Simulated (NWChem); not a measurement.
# CS (SMILES [C-]#[S+]): PBE/def2-SVP

What is the vertical ionisation energy of CS at PBE/def2-SVP? 

The results are computed with NWChem 7.3.0.

2 further runs of the same task are left out: 2 set aside as unsound or not needed.

**Experimental background.**

From NIST CCCBDB, for the gas: dipole moment 1.98 D.

The runs below are set against these values where they give the same quantity.

### 1 The system as given

CS: 2 atoms, total charge 0, spin state singlet. As SMILES, `[C-]#[S+]`. The bond length is the measured one.

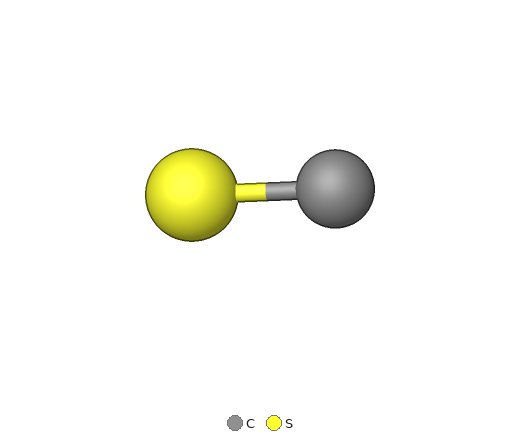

The structure, seen from a chosen angle (carbon grey, sulfur yellow).

### 2 The energy at PBE/def2-SVP

The input, cs.nw:

```
start cs
title "carbon monosulfide"
memory 2200 mb

geometry units angstroms noautosym nocenter noautoz
  C     0.000000    0.000000    0.000000
  S     0.000000    0.000000    1.534941
end

basis spherical bse
  * library def2-SVP
end

dft
  xc xpbe96 cpbe96
  mult 1
  grid lebedev 99 14
  convergence energy 1e-08
  iterations 100
  mulliken
  noprint "final vectors analysis"
end

task dft energy
```

Started as:

```bash
nwchem cs.nw > cs.out
```

What it wrote:

```text
[...]
          Wavefunction type:  closed shell.
          No. of atoms     :     2
          No. of electrons :    22
[...]
          Charge           :     0
          Spin multiplicity:     1
[...]
          AO basis - number of functions:    32
[...]
              XC Information
              --------------
          PerdewBurkeErnzerhof Exchange Functional  1.000
            Perdew 1991 LDA Correlation Functional  1.000 local
           PerdewBurkeErnz. Correlation Functional  1.000 non-local
[...]
 d= 0,ls=0.0,diis     1   -435.8122624750 -4.69D+02  2.48D-02  2.35D-01     0.4
[...]
 d= 0,ls=0.0,diis    10   -435.8381843845 -4.70D-10  1.64D-07  2.57D-11     2.1
         Total DFT energy =     -435.838184384477
      One electron energy =     -665.659765445955
           Coulomb energy =      227.467291155240
    Exchange-Corr. energy =      -30.742106570221
 Nuclear repulsion energy =       33.096396476458
[...]
      Total Density - Mulliken Population Analysis
     ---------------------------------------------
    Atom       Charge   Shell Charges
 -----------   ------   -------------------------------------------------------
    1 C    6     6.12   1.99  1.15  0.76  1.56  0.63  0.03
    2 S   16    15.88   2.00  1.98  1.30  0.60  5.92  1.84  2.18  0.06
[...]
```

It took 2.7 s on 1 thread of Intel Xeon Platinum 8488C (Sapphire Rapids), shared host; peak memory 0.11 GiB.

### 3 The doublet cation

The input, m1.nw:

```
start m1
title "CS PBE"
memory stack 880 mb heap 220 mb global 1100 mb
charge 1
geometry noautosym nocenter noautoz
C     0.000000    0.000000    0.000000
S     0.000000    0.000000    1.534941
end
basis "ao basis" spherical bse
C library def2-SVP
S library def2-SVP
end
dft
xc xpbe96 cpbe96
mult 2
grid lebedev 99 14
convergence energy 1e-08
iterations 100
mulliken
noprint "final vectors analysis"
end
task dft energy
```

Started as:

```bash
nwchem m1.nw > m1.out
```

What it wrote:

```text
[...]
          Wavefunction type:  spin polarized.
          No. of atoms     :     2
          No. of electrons :    21
[...]
          Charge           :     1
          Spin multiplicity:     2
[...]
          AO basis - number of functions:    32
[...]
              XC Information
              --------------
          PerdewBurkeErnzerhof Exchange Functional  1.000
            Perdew 1991 LDA Correlation Functional  1.000 local
           PerdewBurkeErnz. Correlation Functional  1.000 non-local
[...]
 d= 0,ls=0.0,diis     1   -435.1341269276 -4.68D+02  5.19D-02  6.29D-01     0.4
[...]
 d= 0,ls=0.0,diis    12   -435.4233398517 -1.40D-09  9.05D-07  4.09D-10     2.5
[...]
         Total DFT energy =     -435.423339851747
      One electron energy =     -658.113973767534
           Coulomb energy =      220.007691949734
    Exchange-Corr. energy =      -30.413454510405
 Nuclear repulsion energy =       33.096396476458
[...]
      Total Density - Mulliken Population Analysis
     ---------------------------------------------
    Atom       Charge   Shell Charges
 -----------   ------   -------------------------------------------------------
    1 C    6     5.62   1.99  1.11  0.30  1.61  0.58  0.03
    2 S   16    15.38   2.00  1.99  1.41  0.50  5.92  1.75  1.74  0.08
[...]
      <S2> =      0.7861 (Exact =     0.7500)
[...]
```

Run time: 3.3 s. Hardware: 1 thread of Intel Xeon Platinum 8488C (Sapphire Rapids), shared host; peak memory 0.11 GiB.

### 4 What came out

At PBE/def2-SVP:

| quantity | value |
| --- | --- |
| singlet CS: total energy | -435.83818 Eh |
| singlet CS: dipole moment | 1.89 D |
| doublet cation: total energy | -435.42334 Eh |
| doublet cation: ⟨S²⟩ | 0.786 |
| vertical ionisation energy (to the doublet cation) | 11.288 eV |

In words: The vertical ionisation energy comes to 11.29 eV (1089 kJ/mol). At PBE/def2-SVP: Experiment gives 1.98 D for the dipole moment (NIST CCCBDB), so the computed value is 0.09 D (5 %) too low.
